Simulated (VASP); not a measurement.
## AgI: what each functional gives, and what it costs

How does the gap of AgI depend on the functional? The levels: LDA, PBE, TB-mBJ, AM05, HSE06, HSEsol, PBE0, PBE + SOC, HSE06 + SOC and TB-mBJ + SOC. LASPH is on for some levels and off for others; the table marks which. The start is a cell from a database of measured crystal structures.

Main program and level: VASP 6.6.1; LDA; plane waves and PAW (Ag, I), in the first sound run; inputs show where later runs differ.

The database entry behind the starting cell differs from later determinations by our own check (about 0.3 % short), so it need not match the best structure at ambient conditions.

### 1. Set-up

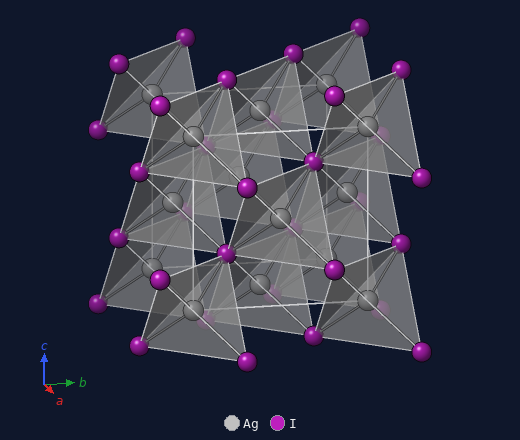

Start, viewed slightly off an axis; silver light grey, iodine pink. This picture shows the conventional cell, with its axes. Some periodic images of atoms are drawn too.

Coordinates:

```xyz
2
Lattice="0.0000 3.2365 3.2365 3.2365 0.0000 3.2365 3.2365 3.2365 0.0000" Properties=species:S:1:pos:R:3 pbc="T T T"
Ag    0.0000    0.0000    0.0000
I     1.6182    1.6182    1.6182
```

### 2. Bands with LDA, k 4×4×4

The mesh alone shows little of the dispersion and can miss band extrema, so KPOINTS_OPT adds a path through the symmetry points after the self-consistent cycle. LDA, the lowest rung, knows the local density alone.

INCAR

```
SYSTEM = AgI
PREC = Accurate
ENCUT = 400
EDIFF = 1E-06
NELM = 100
ISMEAR = 0
SIGMA = 0.02
LREAL = .FALSE.
ALGO = Normal
GGA = CA
NBANDS = 21
LORBIT = 11
LWAVE = .FALSE.
LCHARG = .FALSE.
KPAR = 4
```

POSCAR

```
AgI
1.0
    0.0000000000      3.2365000000      3.2365000000
    3.2365000000      0.0000000000      3.2365000000
    3.2365000000      3.2365000000      0.0000000000
Ag I
1 1
Direct
    0.0000000000      0.0000000000      0.0000000000
    0.2500000000      0.2500000000      0.2500000000
```

KPOINTS

```
Automatic mesh
0
Gamma
4 4 4
0 0 0
```

KPOINTS_OPT

```
Line mode
16
Line-mode
Reciprocal
  0.00000000   0.00000000   0.00000000 GAMMA
  0.50000000   0.00000000   0.50000000 X

  0.50000000   0.00000000   0.50000000 X
  0.50000000   0.25000000   0.75000000 W

  0.50000000   0.25000000   0.75000000 W
  0.37500000   0.37500000   0.75000000 K

  0.37500000   0.37500000   0.75000000 K
  0.00000000   0.00000000   0.00000000 GAMMA

  0.00000000   0.00000000   0.00000000 GAMMA
  0.50000000   0.50000000   0.50000000 L

  0.50000000   0.50000000   0.50000000 L
  0.62500000   0.25000000   0.62500000 U

  0.62500000   0.25000000   0.62500000 U
  0.50000000   0.25000000   0.75000000 W

  0.50000000   0.25000000   0.75000000 W
  0.50000000   0.50000000   0.50000000 L

  0.50000000   0.50000000   0.50000000 L
  0.37500000   0.37500000   0.75000000 K

  0.62500000   0.25000000   0.62500000 U
  0.50000000   0.00000000   0.50000000 X
```

The projector-augmented-wave data sets are Ag and I (PBE family, release 64).

Launch:

```sh
mpirun -np 4 vasp_std
```

Numbers of over 12 decimals in the logs are rounded to 6 here.

Log:

```text
[banner, memory and clock lines left out]
running    4 mpi-ranks, on    1 nodes
 distrk:  each k-point on    1 cores,    4 groups
 distr:  one band on    1 cores,    1 groups

 POSCAR found type information on POSCAR AgI
 POSCAR found :  2 types and       2 ions
|                                                                             |
|               ----> ADVICE to this user running VASP <----                  |
|                                                                             |
|     You enforced a specific xc type in the INCAR file but a different       |
|     [... a line on the potential file left out ...]
|     I HOPE YOU KNOW WHAT YOU ARE DOING!                                     |
|                                                                             |

 LDA part: xc-table for (Slater(with rela. corr.)+CA(PZ))
 , standard interpolation
 POSCAR, INCAR and KPOINTS ok, starting setup
 FFT: planning ... GRIDC
 FFT: planning ... GRID_SOFT
 FFT: planning ... GRID
 WAVECAR not read
 entering main loop
       N       E                     dE             d eps       ncg     rms          rms(c)
DAV:   1     0.745747792527E+02    0.74575E+02   -0.63435E+03   360   0.573E+02
DAV:   2    -0.328756407287E+01   -0.77862E+02   -0.72759E+02   376   0.145E+02
DAV:   3    -0.625302087867E+01   -0.29655E+01   -0.29510E+01   406   0.276E+01
DAV:   4    -0.629865986336E+01   -0.45639E-01   -0.45632E-01   434   0.343E+00
DAV:   5    -0.629891661841E+01   -0.25676E-03   -0.25675E-03   432   0.217E-01    0.522E+00
DAV:   6    -0.612499961649E+01    0.17392E+00   -0.45090E-01   356   0.760E+00    0.383E+00
DAV:   7    -0.612118150579E+01    0.38181E-02   -0.34679E-02   406   0.921E-01    0.192E+00
DAV:   8    -0.611852000016E+01    0.26615E-02   -0.17325E-03   356   0.237E-01    0.221E-01
DAV:   9    -0.611846898225E+01    0.51018E-04   -0.15280E-04   488   0.134E-01    0.470E-02
DAV:  10    -0.611847939990E+01   -0.10418E-04   -0.16017E-05   376   0.193E-02    0.976E-03
DAV:  11    -0.611848117714E+01   -0.17772E-05   -0.74169E-07   340   0.418E-03    0.669E-03
DAV:  12    -0.611848119523E+01   -0.18091E-07   -0.68713E-08   228   0.163E-03
   1 F= -.61184812E+01 E0= -.61184812E+01  d E =-.785838E-28
 Start KPOINTS_OPT (optional k-point list driver)
k-point batch [1-8\160]
       N       E                     dE             ncg
DAV:   1     0.561172356499E+03   -0.12340E+03      360
DAV:   2    -0.853319920004E+02   -0.64650E+03      386
DAV:   3    -0.108667237124E+03   -0.23335E+02      391
DAV:   4    -0.108984820464E+03   -0.31758E+00      452
DAV:   5    -0.108987084422E+03   -0.22640E-02      406
DAV:   6    -0.108987151045E+03   -0.66623E-04      436
DAV:   7    -0.108987153240E+03   -0.21956E-05      355
DAV:   8    -0.108987153329E+03   -0.88837E-07      284
[...]
k-point batch [153-160\160]
       N       E                     dE             ncg
DAV:   1     0.494853876832E+03   -0.34789E+04      352
DAV:   2    -0.148167374265E+03   -0.64302E+03      376
DAV:   3    -0.170834203788E+03   -0.22667E+02      406
DAV:   4    -0.171200267319E+03   -0.36606E+00      437
DAV:   5    -0.171202712117E+03   -0.24448E-02      406
DAV:   6    -0.171202788273E+03   -0.76156E-04      424
DAV:   7    -0.171202791047E+03   -0.27734E-05      395
DAV:   8    -0.171202791154E+03   -0.10713E-06      298
```

Run time: 35 s. Hardware: 4 MPI ranks of Intel Xeon Platinum 8488C (Sapphire Rapids), shared host; peak memory 0.64 GiB.

Lines that name or quote the potential files are left out of all logs, and their timing lines are given in words.

OUTCAR, selected parts (step 2):

```text
ion  position               nearest neighbor table
   1  0.000  0.000  0.000-   2 2.80   2 2.80   2 2.80   2 2.80
   2  0.250  0.250  0.250-   1 2.80   1 2.80   1 2.80   1 2.80

  LATTYP: Found a face centered cubic cell.
 ALAT       =     6.4730000000

 Subroutine GETGRP returns: Found 24 space group operations
 (whereof 24 operations were pure point group operations)

The static configuration has the point symmetry T_d .

 Found      8 irreducible k-points:

   k-points           NKPTS =      8   k-points in BZ     NKDIM =      8   number of bands    NBANDS=     21

   dimension x,y,z NGX =    30 NGY =   30 NGZ =   30
   dimension x,y,z NGXF=    60 NGYF=   60 NGZF=   60

   ENCUT  =  400.0 eV  29.40 Ry    5.42 a.u.   7.46  7.46  7.46*2*pi/ulx,y,z

   NELECT =      18.0000    total number of electrons

 k-points in reciprocal lattice and weights: Automatic mesh
   0.00000000  0.00000000  0.00000000       0.016
   0.25000000  0.00000000  0.00000000       0.125
   0.50000000  0.00000000  0.00000000       0.062
   0.25000000  0.25000000  0.00000000       0.094
   0.50000000  0.25000000  0.00000000       0.375
  -0.25000000  0.25000000  0.00000000       0.188
   0.50000000  0.50000000  0.00000000       0.047
  -0.25000000  0.50000000  0.25000000       0.094

 average (electrostatic) potential at core
       1 -74.6294       2 -92.6026

 E-fermi :   3.1155

 k-point     1 :       0.0000    0.0000    0.0000
  band No.  band energies     occupation
    ...
      5      -0.2131      2.00000
      6      -0.2131      2.00000
      7       2.9642      2.00000
      8       2.9642      2.00000
      9       2.9642      2.00000
     10       4.0344      0.00000
     11       8.5529      0.00000
     12       8.5529      0.00000
     13       8.5529      0.00000
     14      11.5977      0.00000
    ...

 k-point     2 :       0.2500    0.0000    0.0000
  band No.  band energies     occupation
    ...
      5      -0.2169      2.00000
      6      -0.2169      2.00000
      7       1.1695      2.00000
      8       2.5814      2.00000
      9       2.5814      2.00000
     10       5.3552      0.00000
     11       8.4743      0.00000
     12       9.0192      0.00000
     13       9.0192      0.00000
     14      12.0730      0.00000
    ...

 k-point     3 :       0.5000    0.0000    0.0000
  band No.  band energies     occupation
    ...
      5      -0.1823      2.00000
      6      -0.1823      2.00000
      7      -0.0646      2.00000
      8       2.2132      2.00000
      9       2.2132      2.00000
     10       5.5056      0.00000
     11       9.0472      0.00000
     12       9.0472      0.00000
     13       9.9336      0.00000
     14      11.8939      0.00000
    ...

  Total       -0.8001946     -0.8001946     -0.8001946      0.0000000      0.0000000     -0.0000000
  in kB      -18.9081645    -18.9081645    -18.9081645      0.0000000      0.0000000     -0.0000000
  external PRESSURE =     -18.9081645 kB  Pullay stress =       0.0000000 kB

  energy-cutoff  :      400.00
  volume of cell :       67.80
      direct lattice vectors                 reciprocal lattice vectors
     0.000000000  3.236500000  3.236500000    -0.154487873  0.154487873  0.154487873
     3.236500000  0.000000000  3.236500000     0.154487873 -0.154487873  0.154487873
     3.236500000  3.236500000  0.000000000     0.154487873  0.154487873 -0.154487873

 POSITION                                       TOTAL-FORCE (eV/Angst)
 -----------------------------------------------------------------------------------
      0.00000      0.00000      0.00000         0.000000      0.000000      0.000000
      1.61825      1.61825      1.61825        -0.000000     -0.000000     -0.000000
 -----------------------------------------------------------------------------------
    total drift:                               -0.000000     -0.000000     -0.000000

  FREE ENERGIE OF THE ION-ELECTRON SYSTEM (eV)
  ---------------------------------------------------
  free  energy   TOTEN  =        -6.1184811952 eV

  energy  without entropy=       -6.1184811952  energy(sigma->0) =       -6.11848120

 total charge
# of ion       s       p       d       tot
------------------------------------------
    1        0.309   0.236   9.286   9.831
    2        1.499   2.732   0.036   4.267
--------------------------------------------------
tot          1.808   2.968   9.322  14.098

[... 3 further parts left out ...]
```

Spin-orbit coupling is off here; with elements this heavy it splits and shifts levels by tenths of an eV or more. The PAW data sets were made with PBE, though LDA sets exist; this is a small mismatch.

This step gave:

- SCF cycles: 12
- electrons: 18
- bands: 21
- irreducible k-points: 8
- symmetry operations: 24
- free energy (TOTEN): -6.118 eV
- Fermi energy: 3.115 eV
- pressure: -1.891 GPa
- metallic: no
- least gap on mesh and path: 1.070 eV
- least direct gap on mesh and path: 1.070 eV
- valence top at k: 0, 0, 0
- conduction bottom at k: 0, 0, 0
- least direct gap at k: 0, 0, 0

The electronic bands at the labelled points (eV, zero at the valence-band top; v1 is the highest filled band, c1 the lowest empty one):

| point | v4 | v3 | v2 | v1 | c1 | c2 | c3 | c4 |
| --- | --- | --- | --- | --- | --- | --- | --- | --- |
| Γ | -3.18 | 0.00 | 0.00 | 0.00 | 1.07 | 5.59 | 5.59 | 5.59 |
| X | -3.06 | -2.71 | -1.85 | -1.85 | 3.36 | 3.68 | 8.28 | 9.50 |
| W | -2.95 | -2.85 | -2.25 | -1.71 | 4.66 | 5.02 | 6.20 | 6.85 |
| K | -3.14 | -2.89 | -2.09 | -1.48 | 3.74 | 4.84 | 7.46 | 7.92 |
| Γ | -3.18 | 0.00 | 0.00 | 0.00 | 1.07 | 5.59 | 5.59 | 5.59 |
| L | -3.15 | -3.03 | -0.75 | -0.75 | 2.54 | 6.08 | 6.08 | 6.97 |
| U | -3.14 | -2.89 | -2.09 | -1.48 | 3.74 | 4.84 | 7.46 | 7.92 |
| W | -2.95 | -2.85 | -2.25 | -1.71 | 4.66 | 5.02 | 6.20 | 6.85 |
| L | -3.15 | -3.03 | -0.75 | -0.75 | 2.54 | 6.08 | 6.08 | 6.97 |
| K | -3.14 | -2.89 | -2.09 | -1.48 | 3.74 | 4.84 | 7.46 | 7.92 |
| jump to U | -3.14 | -2.89 | -2.09 | -1.48 | 3.74 | 4.84 | 7.46 | 7.92 |
| X | -3.06 | -2.71 | -1.85 | -1.85 | 3.36 | 3.68 | 8.28 | 9.50 |

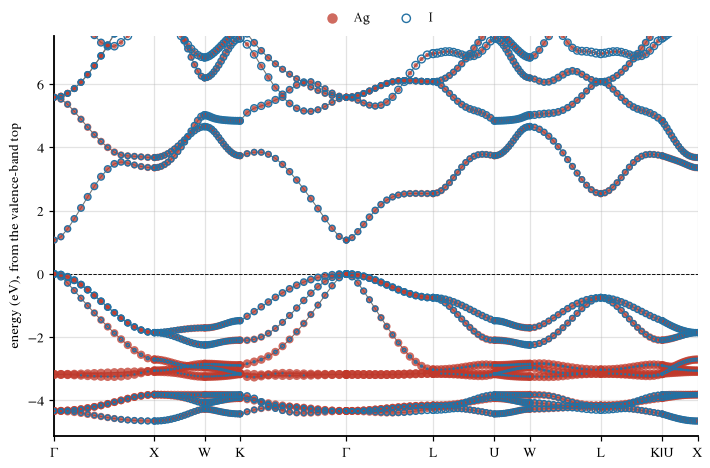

Electronic bands along the path; dots are coloured as in the legend, and their area grows with the weight.

The gap is 1.07 eV, direct at Γ.

### 3. Bands with PBE, k 4×4×4

This step: PBE; plane waves and PAW (Ag, I) (VASP 6.6.1).

PBE, the usual starting point, adds the gradient of the density.

INCAR: that of step 2 with these lines changed.

```diff
@@ -9,3 +9,3 @@
 ALGO = Normal
-GGA = CA
+GGA = PE
 NBANDS = 21
```

POSCAR is that of step 2.

KPOINTS is that of step 2.

KPOINTS_OPT is that of step 2.

Launch:

```sh
mpirun -np 4 vasp_std
```

Log:

```text
[banner, memory and clock lines left out]
running    4 mpi-ranks, on    1 nodes
 distrk:  each k-point on    1 cores,    4 groups
 distr:  one band on    1 cores,    1 groups

 POSCAR found type information on POSCAR AgI
 POSCAR found :  2 types and       2 ions
 LDA part: xc-table for (Slater+PW92), standard interpolation
 POSCAR, INCAR and KPOINTS ok, starting setup
 FFT: planning ... GRIDC
 FFT: planning ... GRID_SOFT
 FFT: planning ... GRID
 WAVECAR not read
 entering main loop
       N       E                     dE             d eps       ncg     rms          rms(c)
DAV:   1     0.763942391997E+02    0.76394E+02   -0.63804E+03   360   0.573E+02
DAV:   2    -0.184685727568E+01   -0.78241E+02   -0.73308E+02   381   0.146E+02
DAV:   3    -0.478559846439E+01   -0.29387E+01   -0.29250E+01   406   0.275E+01
DAV:   4    -0.483235064286E+01   -0.46752E-01   -0.46745E-01   442   0.345E+00
DAV:   5    -0.483250836423E+01   -0.15772E-03   -0.15772E-03   440   0.186E-01    0.528E+00
DAV:   6    -0.474152581197E+01    0.90983E-01   -0.18554E-01   366   0.530E+00    0.396E+00
DAV:   7    -0.473964518574E+01    0.18806E-02   -0.31784E-02   406   0.821E-01    0.172E+00
DAV:   8    -0.473989699526E+01   -0.25181E-03   -0.21864E-03   356   0.279E-01    0.208E-01
DAV:   9    -0.474010083411E+01   -0.20384E-03   -0.24254E-04   399   0.132E-01    0.555E-02
DAV:  10    -0.474015022068E+01   -0.49387E-04   -0.22916E-05   379   0.394E-02    0.173E-02
DAV:  11    -0.474018278911E+01   -0.32568E-04   -0.41427E-05   356   0.330E-02    0.148E-02
DAV:  12    -0.474018245951E+01    0.32960E-06   -0.10297E-06   364   0.808E-03
   1 F= -.47401825E+01 E0= -.47401825E+01  d E =-.354934E-33
 Start KPOINTS_OPT (optional k-point list driver)
k-point batch [1-8\160]
       N       E                     dE             ncg
DAV:   1     0.611177693890E+03   -0.73395E+02      360
DAV:   2    -0.377191272991E+02   -0.64890E+03      386
DAV:   3    -0.608119826760E+02   -0.23093E+02      396
DAV:   4    -0.611361641535E+02   -0.32418E+00      457
DAV:   5    -0.611385540999E+02   -0.23899E-02      411
DAV:   6    -0.611386270644E+02   -0.72964E-04      446
DAV:   7    -0.611386295740E+02   -0.25096E-05      363
DAV:   8    -0.611386296768E+02   -0.10284E-06      297
[...]
k-point batch [153-160\160]
       N       E                     dE             ncg
DAV:   1     0.546174086339E+03   -0.34276E+04      352
DAV:   2    -0.990389113294E+02   -0.64521E+03      376
DAV:   3    -0.121502226358E+03   -0.22463E+02      401
DAV:   4    -0.121875909523E+03   -0.37368E+00      442
DAV:   5    -0.121878485257E+03   -0.25757E-02      427
DAV:   6    -0.121878562779E+03   -0.77523E-04      445
DAV:   7    -0.121878565572E+03   -0.27927E-05      392
DAV:   8    -0.121878565690E+03   -0.11763E-06      285
```

Run time: 34 s. Hardware: 4 MPI ranks; peak memory 0.68 GiB; 2.2 min of CPU time.

From OUTCAR (step 3):

```text
The static configuration has the point symmetry T_d .

 Found      8 irreducible k-points:

   NELECT =      18.0000    total number of electrons

 E-fermi :   3.4225

 k-point     1 :       0.0000    0.0000    0.0000
  band No.  band energies     occupation
    ...
      5       0.1310      2.00000
      6       0.1310      2.00000
      7       3.2558      2.00000
      8       3.2558      2.00000
      9       3.2558      2.00000
     10       4.5933      0.00000
     11       8.9822      0.00000
     12       8.9822      0.00000
     13       8.9822      0.00000
     14      12.1951      0.00000
    ...

 k-point     2 :       0.2500    0.0000    0.0000
  band No.  band energies     occupation
    ...
      5       0.1278      2.00000
      6       0.1278      2.00000
      7       1.5186      2.00000
      8       2.8816      2.00000
      9       2.8816      2.00000
     10       5.8617      0.00000
     11       8.9642      0.00000
     12       9.4422      0.00000
     13       9.4422      0.00000
     14      12.4957      0.00000
    ...

  Total        0.9390135      0.9390135      0.9390135     -0.0000000      0.0000000      0.0000000
  in kB       22.1883794     22.1883794     22.1883794     -0.0000000      0.0000000      0.0000000
  external PRESSURE =      22.1883794 kB  Pullay stress =       0.0000000 kB

 POSITION                                       TOTAL-FORCE (eV/Angst)
 -----------------------------------------------------------------------------------
      0.00000      0.00000      0.00000         0.000000      0.000000      0.000000
      1.61825      1.61825      1.61825        -0.000000     -0.000000     -0.000000
 -----------------------------------------------------------------------------------
    total drift:                                0.000000      0.000000      0.000000

  FREE ENERGIE OF THE ION-ELECTRON SYSTEM (eV)
  ---------------------------------------------------
  free  energy   TOTEN  =        -4.7401824595 eV

  energy  without entropy=       -4.7401824595  energy(sigma->0) =       -4.74018246

 total charge
# of ion       s       p       d       tot
------------------------------------------
    1        0.306   0.231   9.297   9.835
    2        1.496   2.770   0.036   4.302
--------------------------------------------------
tot          1.802   3.001   9.333  14.137

[... 8 parts as in an earlier step ...]

[... 5 further parts left out ...]
```

At this level the cell is under a pressure of 2.2 GPa, so at these settings it is away from equilibrium.

Numbers from this step:

| Property | Result |
| --- | --- |
| free energy (TOTEN) | -4.740 eV |
| Fermi energy | 3.422 eV |
| pressure | 2.219 GPa |
| least gap on mesh and path | 1.337 eV |
| least direct gap on mesh and path | 1.337 eV |

Electronic bands along the path, in eV, zero at the valence-band top; v1 is the highest filled band, c1 the lowest empty one:

| point | v4 | v3 | v2 | v1 | c1 | c2 | c3 | c4 |
| --- | --- | --- | --- | --- | --- | --- | --- | --- |
| Γ | -3.13 | 0.00 | 0.00 | 0.00 | 1.34 | 5.73 | 5.73 | 5.73 |
| X | -3.00 | -2.65 | -1.82 | -1.82 | 3.58 | 3.83 | 8.54 | 9.67 |
| W | -2.90 | -2.80 | -2.19 | -1.67 | 4.78 | 5.21 | 6.39 | 7.05 |
| K | -3.09 | -2.84 | -2.04 | -1.45 | 3.92 | 5.00 | 7.68 | 8.04 |
| Γ | -3.13 | 0.00 | 0.00 | 0.00 | 1.34 | 5.73 | 5.73 | 5.73 |
| L | -3.09 | -2.97 | -0.74 | -0.74 | 2.75 | 6.21 | 6.21 | 7.24 |
| U | -3.09 | -2.84 | -2.04 | -1.45 | 3.92 | 5.00 | 7.68 | 8.04 |
| W | -2.90 | -2.80 | -2.19 | -1.67 | 4.78 | 5.21 | 6.39 | 7.05 |
| L | -3.09 | -2.97 | -0.74 | -0.74 | 2.75 | 6.21 | 6.21 | 7.24 |
| K | -3.09 | -2.84 | -2.04 | -1.45 | 3.92 | 5.00 | 7.68 | 8.04 |
| jump to U | -3.09 | -2.84 | -2.04 | -1.45 | 3.92 | 5.00 | 7.68 | 8.04 |
| X | -3.00 | -2.65 | -1.82 | -1.82 | 3.58 | 3.83 | 8.54 | 9.67 |

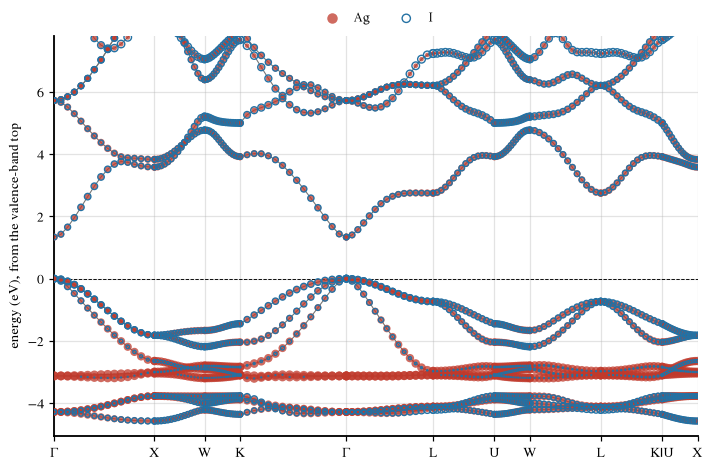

Electronic bands along the path; dots are coloured as in the legend, and their area grows with the weight.

The gap is 1.34 eV, direct at Γ. Against LDA that is +0.27 eV; the cost is about the same.

(Continued in part 2 of 5.)

[Lines on the potential files, build, host, timing and source positions are cut from VASP's logs without a mark.]

[Logs are printed without paths, hosts, clocks, repeated set-up lines and the standing remarks that a program may print on its own settings, such as how far it seeks lower states.]

[Hosts, paths, dates, database ids (printed as entryN), source tags and the programs' standing remarks are cut or masked in the printed files.]

[A measured line is paired with the nearest computed mode of its activity, which favours agreement.]

[In band tables of VASP the shares of atoms and orbitals are scaled to a sum of 1 inside the atoms' spheres.]
